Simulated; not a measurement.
**Geometry relaxation, with input and output: TaGa3 (part 1 of 2)**

TaGa3 (I4/mmm, 4 atoms in the cell), computed with DFT, PBEsol, PAW with the program's default frozen-core files, scalar-relativistic, no spin polarisation.

The structure derives from an entry of the Crystallography Open Database. It belongs to a series of runs on one base structure; here: cell and atoms relaxed, PAW files.

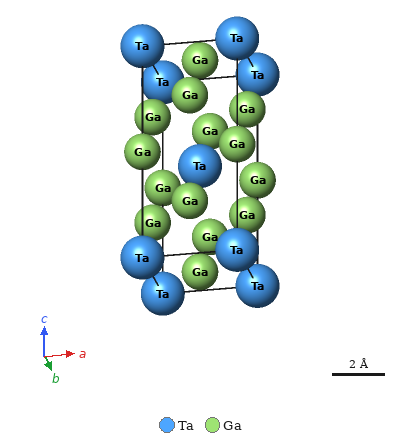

Fig. 1: The starting structure (spheres-only view of the cell 2 times as large as that of the calculation, set on its symmetry axes, seen at an oblique angle).

**The input**
```yaml
crystal:
  lattice:
    - [-1.895, 1.895, 4.47]
    - [1.895, -1.895, 4.47]
    - [1.895, 1.895, -4.47]
  atoms:
    - { symbol: Ta, position: [0.0, 0.0, 0.0] }
    - { symbol: Ga, position: [0.5, 0.5, 0.0] }
    - { symbol: Ga, position: [0.75, 0.25, 0.5] }
    - { symbol: Ga, position: [0.25, 0.75, 0.5] }
kpoints:
  mp_grid: { grid: [13, 13, 13] }
scf:
  occupations: { method: fermi_dirac, width: 0.05 }
hamiltonian:
  xc: pbesol
  pseudopotentials: { kind: paw }
output:
  forces: true
  stress: true
relax:
  f_tol: 0.005
  max_steps: 50
  cell: {}
```

Machine: 1 thread of Intel Xeon (Sapphire Rapids), 64 GiB of memory available, shared host.

Command:
```bash
dft run input.yaml --threads 1 --pin off --max-ram 3072MiB --backend cpu --events-out ev --progress --plain --runs-dir out
```

**Log**
```
Engine: dft, x86_64-unknown-linux-gnu
Pseudopotentials: kind: paw
Pseudopotential: Ta, paw, valence charge 13, recommended cutoff 420 eV (normal), Ta.paw
Pseudopotential: Ga, paw, valence charge 13, recommended cutoff 420 eV (normal), Ga.paw
Functional definition: PBEsol
  exchange = pbesol_x
  correlation = pbesol_c
Crystal: 4 atoms, lattice volume = 64.208 Å³
Basis set: ecut = 420 eV, 1267 PW (Γ), exchange–correlation on 72×72×72 points (8 copies of the dense FFT grid, shifted against one another)
Bands: 32, of which v1, the nominal top of the filled ones, is band 26 counted from 1 (25 counted from 0)
Symmetry: 16 space group operations
Space group: I4/mmm (ITA 139), of the structure as read, at distance tolerance 4.0e-5 Å
k-points: 196 of 2197
Non-local potential: Ta, projectors of the file, l = 0: 3, l = 1: 2, l = 2: 2, l = 3: 1
Non-local potential: Ga, projectors of the file, l = 0: 2, l = 1: 2, l = 2: 3, l = 3: 1
PAW form: soft (Blöchl's): semilocal exchange-correlation on the pseudo side does not see the compensation charge
PAW frozen core: Ta, regenerated for the run's functional, and the local potential with it (the file was generated under x = pbe(κ = 0.804, μ = 0.2195149727645171), c = pbe(β = 0.06672455060314922))
PAW frozen core: Ga, regenerated for the run's functional, and the local potential with it (the file was generated under x = pbe(κ = 0.804, μ = 0.2195149727645171), c = pbe(β = 0.06672455060314922))
PAW one-centre angular grid: Ta, 590 points (default); XC on 64 Gauss nodes
PAW one-centre angular grid: Ga, 590 points (default); XC on 64 Gauss nodes
Initial density: superposition of atomic densities (neutral atoms: chi_scale 0, normalization atom), corrected by the library's trained network
Initial wavefunctions: pseudopotential atomic-orbital guess
Functional: x = pbesol(κ = 0.804, μ = 0.12345679012345678), c = pbesol(β = 0.046)
SCF iter   1: F=—  HF=-21036.960727 eV  |F-HF|=—  |Δ(HF+E_count)|=         —  Δρ=3.55e-3  dr2=1.11e-2  ethr=1.77e-3  ⟨swp⟩=6.0  Hψ=28076  notcnv=0
preconditioner: auto → Kerker (q_TF=auto, 2.634 Å⁻¹)  [metal: Δε(μ)=0.014 eV  Ē_g=14.396 eV  σ=0.050 eV  W_gap=0.07  n_scr=14 (ndim 8)  ℏωp=30.7 eV  f_vac=0.000  D(μ)=0.96/eV (n_scr^D=2)]
SCF iter   2: F=—  HF=-21036.957957 eV  |F-HF|=—  |Δ(HF+E_count)|=   2.77e-3  Δρ=1.45e-3  dr2=1.24e-3  ethr=2.13e-5  ⟨swp⟩=2.0  Hψ=12621  notcnv=0  defer=55
SCF iter   3: F=—  HF=-21036.957706 eV  |F-HF|=—  |Δ(HF+E_count)|=   2.51e-4  Δρ=9.01e-4  dr2=5.81e-4  ethr=2.39e-6  ⟨swp⟩=2.0  Hψ=9115  notcnv=0  defer=55
SCF iter   4: F=—  HF=-21036.957579 eV  |F-HF|=—  |Δ(HF+E_count)|=   1.27e-4  Δρ=1.94e-4  dr2=3.51e-5  ethr=1.12e-6  ⟨swp⟩=2.2  Hψ=7917  notcnv=0  defer=55
SCF iter   5: F=—  HF=-21036.957574 eV  |F-HF|=—  |Δ(HF+E_count)|=   5.42e-6  Δρ=5.51e-5  dr2=1.72e-6  ethr=6.76e-8  ⟨swp⟩=2.0  Hψ=10350  notcnv=0  defer=55
SCF iter   6: F=—  HF=-21036.957573 eV  |F-HF|=—  |Δ(HF+E_count)|=   2.28e-7  Δρ=1.23e-5  dr2=6.36e-8  ethr=1.92e-10  ⟨swp⟩=3.3  Hψ=27554  notcnv=0
SCF iter   7: F=-21036.957573 eV  HF=-21036.957573 eV  |F-HF|=7.68e-8  |Δ(HF+E_count)|=   1.52e-8  Δρ=8.14e-6  dr2=3.08e-8  ethr=1.22e-10  ⟨swp⟩=4.8  Hψ=22678  notcnv=0
SCF 1 converged in 7 iterations: F = -21036.957573 eV  dr2 = 3.08e-8
  greatest PAW one-centre occupation: 1.000 electrons in one spin orbital (limit 2), on the Ta atom at site 0 (counted from 0), in its partial waves of l = 0
relax step   1: F+E_penalty+E_count = -21036.95757326 eV  Δ(F+E_penalty+E_count) = +0.000e0 eV  max|allowed force component| = 1.041e-17 eV/Å  Δτ_max = 0.0000 Å  P = -5.058 GPa  Ω = 64.208 Å³  (7 SCF iters, dr2 threshold 1.00e-7 eV, accepted)
Crystal: 4 atoms, lattice volume = 60.172 Å³
Basis set: ecut = 420 eV, 1179 PW (Γ), exchange–correlation on 72×72×72 points (8 copies of the dense FFT grid, shifted against one another)
Initial density: handed on by an earlier stage of this run
Initial wavefunctions: those handed on with the density
iter 1 solved again at ethr=1.08e-4 eV; its pass at ethr=3.10e-3 eV (dr2=5.64e-2 eV) is discarded
SCF iter   1: F=—  HF=-21037.023134 eV  |F-HF|=—  |Δ(HF+E_count)|=         —  Δρ=6.94e-3  dr2=5.68e-2  ethr=1.08e-4  ⟨swp⟩=1.0  Hψ=37002  notcnv=0
preconditioner: auto → Kerker (q_TF=auto, 2.663 Å⁻¹)  [metal: Δε(μ)=0.022 eV  Ē_g=14.701 eV  σ=0.050 eV  W_gap=0.11  n_scr=14 (ndim 8)  ℏωp=31.8 eV  f_vac=0.000  D(μ)=0.72/eV (n_scr^D=0)]
SCF iter   2: F=—  HF=-21037.011909 eV  |F-HF|=—  |Δ(HF+E_count)|=   1.12e-2  Δρ=3.39e-3  dr2=1.21e-2  ethr=1.08e-4  ⟨swp⟩=2.0  Hψ=7839  notcnv=0
SCF iter   3: F=—  HF=-21037.008699 eV  |F-HF|=—  |Δ(HF+E_count)|=   3.21e-3  Δρ=1.42e-3  dr2=1.40e-3  ethr=2.32e-5  ⟨swp⟩=2.0  Hψ=10548  notcnv=0
SCF iter   4: F=—  HF=-21037.008030 eV  |F-HF|=—  |Δ(HF+E_count)|=   6.69e-4  Δρ=5.68e-4  dr2=2.62e-4  ethr=2.69e-6  ⟨swp⟩=2.0  Hψ=10547  notcnv=0
SCF iter   5: F=—  HF=-21037.007980 eV  |F-HF|=—  |Δ(HF+E_count)|=   4.94e-5  Δρ=1.62e-4  dr2=1.74e-5  ethr=5.04e-7  ⟨swp⟩=2.0  Hψ=10780  notcnv=0
SCF iter   6: F=—  HF=-21037.007976 eV  |F-HF|=—  |Δ(HF+E_count)|=   4.08e-6  Δρ=2.89e-5  dr2=8.43e-7  ethr=3.35e-8  ⟨swp⟩=2.0  Hψ=11034  notcnv=0
SCF iter   7: F=-21037.007976 eV  HF=-21037.007976 eV  |F-HF|=1.46e-7  |Δ(HF+E_count)|=   8.01e-8  Δρ=9.76e-6  dr2=9.06e-8  ethr=7.69e-10  ⟨swp⟩=5.0  Hψ=26832  notcnv=0
SCF 2 converged in 7 iterations: F = -21037.007976 eV  dr2 = 9.06e-8
relax step   2: F+E_penalty+E_count = -21037.00797611 eV  Δ(F+E_penalty+E_count) = -5.040e-2 eV  max|allowed force component| = 6.939e-18 eV/Å  Δτ_max = 0.0000 Å  P = +3.389 GPa  Ω = 60.172 Å³  energy of the carried Pulay correction = +1.551e-3 eV  (7 SCF iters, dr2 threshold 4.00e-7 eV, accepted)
Crystal: 4 atoms, lattice volume = 61.718 Å³
Basis set: ecut = 420 eV, 1203 PW (Γ), exchange–correlation on 72×72×72 points (8 copies of the dense FFT grid, shifted against one another)
iter 1 solved again at ethr=1.76e-5 eV; its pass at ethr=3.10e-3 eV (dr2=9.13e-3 eV) is discarded
SCF iter   1: F=—  HF=-21037.027345 eV  |F-HF|=—  |Δ(HF+E_count)|=         —  Δρ=2.65e-3  dr2=9.00e-3  ethr=1.76e-5  ⟨swp⟩=1.9  Hψ=34353  notcnv=0
preconditioner: auto → Kerker (q_TF=auto, 2.651 Å⁻¹)  [metal: Δε(μ)=0.006 eV  Ē_g=14.740 eV  σ=0.050 eV  W_gap=0.03  n_scr=14 (ndim 8)  ℏωp=31.4 eV  f_vac=0.000  D(μ)=0.94/eV (n_scr^D=2)]
SCF iter   2: F=—  HF=-21037.025616 eV  |F-HF|=—  |Δ(HF+E_count)|=   1.73e-3  Δρ=1.23e-3  dr2=1.71e-3  ethr=1.73e-5  ⟨swp⟩=1.9  Hψ=6753  notcnv=0
SCF iter   3: F=—  HF=-21037.025147 eV  |F-HF|=—  |Δ(HF+E_count)|=   4.69e-4  Δρ=5.46e-4  dr2=2.21e-4  ethr=3.28e-6  ⟨swp⟩=2.0  Hψ=10428  notcnv=0
SCF iter   4: F=—  HF=-21037.025052 eV  |F-HF|=—  |Δ(HF+E_count)|=   9.48e-5  Δρ=2.19e-4  dr2=3.77e-5  ethr=4.24e-7  ⟨swp⟩=2.0  Hψ=10504  notcnv=0
SCF iter   5: F=—  HF=-21037.025045 eV  |F-HF|=—  |Δ(HF+E_count)|=   7.47e-6  Δρ=6.18e-5  dr2=2.34e-6  ethr=7.24e-8  ⟨swp⟩=2.0  Hψ=10784  notcnv=0
SCF iter   6: F=-21037.025044 eV  HF=-21037.025044 eV  |F-HF|=1.83e-7  |Δ(HF+E_count)|=   5.23e-7  Δρ=1.26e-5  dr2=1.43e-7  ethr=7.69e-10  ⟨swp⟩=5.0  Hψ=26659  notcnv=0
SCF 3 converged in 6 iterations: F = -21037.025044 eV  dr2 = 1.43e-7
relax step   3: F+E_penalty+E_count = -21037.02504430 eV  Δ(F+E_penalty+E_count) = -1.707e-2 eV  max|allowed force component| = 2.949e-17 eV/Å  Δτ_max = 0.0000 Å  P = -0.308 GPa  Ω = 61.718 Å³  energy of the carried Pulay correction = +9.506e-4 eV  (6 SCF iters, dr2 threshold 4.00e-7 eV, accepted)
Crystal: 4 atoms, lattice volume = 61.575 Å³
iter 1 solved again at ethr=1.54e-7 eV; its pass at ethr=3.10e-3 eV (dr2=8.01e-5 eV) is discarded
SCF iter   1: F=—  HF=-21037.025444 eV  |F-HF|=—  |Δ(HF+E_count)|=         —  Δρ=2.86e-4  dr2=8.79e-5  ethr=1.54e-7  ⟨swp⟩=2.3  Hψ=30141  notcnv=0
preconditioner: auto → Kerker (q_TF=auto, 2.653 Å⁻¹)  [metal: Δε(μ)=0.029 eV  Ē_g=14.696 eV  σ=0.050 eV  W_gap=0.14  n_scr=14 (ndim 8)  ℏωp=31.4 eV  f_vac=0.000  D(μ)=0.88/eV (n_scr^D=2)]
SCF iter   2: F=—  HF=-21037.025426 eV  |F-HF|=—  |Δ(HF+E_count)|=   1.83e-5  Δρ=1.47e-4  dr2=2.12e-5  ethr=1.54e-7  ⟨swp⟩=1.8  Hψ=6588  notcnv=0
SCF iter   3: F=—  HF=-21037.025420 eV  |F-HF|=—  |Δ(HF+E_count)|=   6.04e-6  Δρ=5.27e-5  dr2=2.27e-6  ethr=4.07e-8  ⟨swp⟩=2.6  Hψ=10901  notcnv=0
SCF iter   4: F=—  HF=-21037.025419 eV  |F-HF|=—  |Δ(HF+E_count)|=   1.04e-6  Δρ=2.33e-5  dr2=4.66e-7  ethr=7.69e-10  ⟨swp⟩=5.0  Hψ=26885  notcnv=0
SCF iter   5: F=-21037.025419 eV  HF=-21037.025419 eV  |F-HF|=2.74e-8  |Δ(HF+E_count)|=   1.21e-7  Δρ=7.01e-6  dr2=4.06e-8  ethr=7.69e-10  ⟨swp⟩=4.7  Hψ=22480  notcnv=0
SCF 4 converged in 5 iterations: F = -21037.025419 eV  dr2 = 4.06e-8
relax step   4: F+E_penalty+E_count = -21037.02541885 eV  Δ(F+E_penalty+E_count) = -3.745e-4 eV  max|allowed force component| = 6.939e-18 eV/Å  Δτ_max = 0.0000 Å  P = +0.003 GPa  Ω = 61.575 Å³  energy of the carried Pulay correction = +1.007e-3 eV  (5 SCF iters, dr2 threshold 4.00e-7 eV, accepted)
Crystal: 4 atoms, lattice volume = 61.571 Å³
iter 1 solved again at ethr=1.81e-9 eV; its pass at ethr=3.10e-3 eV (dr2=9.39e-7 eV) is discarded
SCF iter   1: F=—  HF=-21037.025427 eV  |F-HF|=—  |Δ(HF+E_count)|=         —  Δρ=3.51e-5  dr2=1.29e-6  ethr=1.81e-9  ⟨swp⟩=3.5  Hψ=34132  notcnv=0
preconditioner: auto → Kerker (q_TF=auto, 2.653 Å⁻¹)  [metal: Δε(μ)=0.026 eV  Ē_g=14.701 eV  σ=0.050 eV  W_gap=0.13  n_scr=14 (ndim 8)  ℏωp=31.4 eV  f_vac=0.000  D(μ)=0.89/eV (n_scr^D=2)]
SCF iter   2: F=—  HF=-21037.025426 eV  |F-HF|=—  |Δ(HF+E_count)|=   6.94e-7  Δρ=2.25e-5  dr2=6.05e-7  ethr=1.81e-9  ⟨swp⟩=1.0  Hψ=6275  notcnv=0
SCF iter   3: F=—  HF=-21037.025426 eV  |F-HF|=—  |Δ(HF+E_count)|=   2.03e-7  Δρ=4.40e-6  dr2=1.16e-8  ethr=1.16e-9  ⟨swp⟩=2.0  Hψ=7478  notcnv=0
SCF iter   4: F=-21037.025426 eV  HF=-21037.025426 eV  |F-HF|=4.99e-9  |Δ(HF+E_count)|=   1.35e-9  Δρ=1.93e-6  dr2=1.98e-9  ethr=1.72e-11  ⟨swp⟩=5.0  Hψ=26380  notcnv=0
SCF 5 converged in 4 iterations: F = -21037.025426 eV  dr2 = 1.98e-9
relax step   5: F+E_penalty+E_count = -21037.02542600 eV  Δ(F+E_penalty+E_count) = -7.144e-6 eV  max|allowed force component| = 4.163e-17 eV/Å  Δτ_max = 0.0000 Å  P = +0.009 GPa  Ω = 61.571 Å³  energy of the carried Pulay correction = +1.009e-3 eV  (4 SCF iters, dr2 threshold 8.93e-9 eV, accepted)
Initial wavefunctions: pseudopotential atomic-orbital guess (no wavefunctions were taken with the density)
iter 1 solved again at ethr=6.53e-9 eV; its pass at ethr=3.10e-3 eV (dr2=3.40e-6 eV) is discarded
SCF iter   1: F=—  HF=-21037.024479 eV  |F-HF|=—  |Δ(HF+E_count)|=         —  Δρ=6.49e-5  dr2=6.59e-7  ethr=6.53e-9  ⟨swp⟩=3.5  Hψ=45045  notcnv=0
preconditioner: auto → Kerker (q_TF=auto, 2.653 Å⁻¹)  [metal: Δε(μ)=0.025 eV  Ē_g=14.701 eV  σ=0.050 eV  W_gap=0.12  n_scr=14 (ndim 8)  ℏωp=31.4 eV  f_vac=0.000  D(μ)=0.89/eV (n_scr^D=2)]
SCF iter   2: F=—  HF=-21037.024479 eV  |F-HF|=—  |Δ(HF+E_count)|=   4.76e-7  Δρ=6.07e-5  dr2=9.92e-7  ethr=1.27e-9  ⟨swp⟩=2.0  Hψ=10342  notcnv=0
SCF iter   3: F=—  HF=-21037.024479 eV  |F-HF|=—  |Δ(HF+E_count)|=   1.85e-8  Δρ=2.01e-5  dr2=1.08e-7  ethr=1.27e-9  ⟨swp⟩=2.0  Hψ=9704  notcnv=0
SCF iter   4: F=—  HF=-21037.024479 eV  |F-HF|=—  |Δ(HF+E_count)|=   1.05e-7  Δρ=2.95e-6  dr2=3.74e-9  ethr=2.07e-10  ⟨swp⟩=2.0  Hψ=9898  notcnv=0
SCF iter   5: F=—  HF=-21037.024479 eV  |F-HF|=—  |Δ(HF+E_count)|=   9.30e-9  Δρ=7.62e-7  dr2=2.84e-10  ethr=7.19e-12  ⟨swp⟩=2.0  Hψ=10581  notcnv=0
SCF iter   6: F=—  HF=-21037.024479 eV  |F-HF|=—  |Δ(HF+E_count)|=  2.91e-11  Δρ=3.00e-7  dr2=3.87e-11  ethr=1.00e-12  ⟨swp⟩=3.2  Hψ=27774  notcnv=0
SCF iter   7: F=-21037.024479 eV  HF=-21037.024479 eV  |F-HF|=7.28e-12  |Δ(HF+E_count)|=  4.37e-11  Δρ=1.15e-7  dr2=5.94e-12  ethr=1.00e-12  ⟨swp⟩=4.6  Hψ=21512  notcnv=0
SCF 6 converged in 7 iterations: F = -21037.024479 eV  dr2 = 5.94e-12
relax step   6: F+E_penalty+E_count = -21037.02447854 eV  Δ(F+E_penalty+E_count) = +9.475e-4 eV  max|allowed force component| = 2.776e-17 eV/Å  Δτ_max = 0.0000 Å  P = +0.004 GPa  Ω = 61.571 Å³  stress off target by 1.02e-2 GPa  SCF on the basis re-selected at this cell (its energy is not comparable with the rows above)  (7 SCF iters)
```

Time and hardware: the run behind this (4 atoms in its input) needed 83 s on one thread of Intel Xeon Platinum 8488C (Sapphire Rapids). The machine was shared, and the program was a development build.
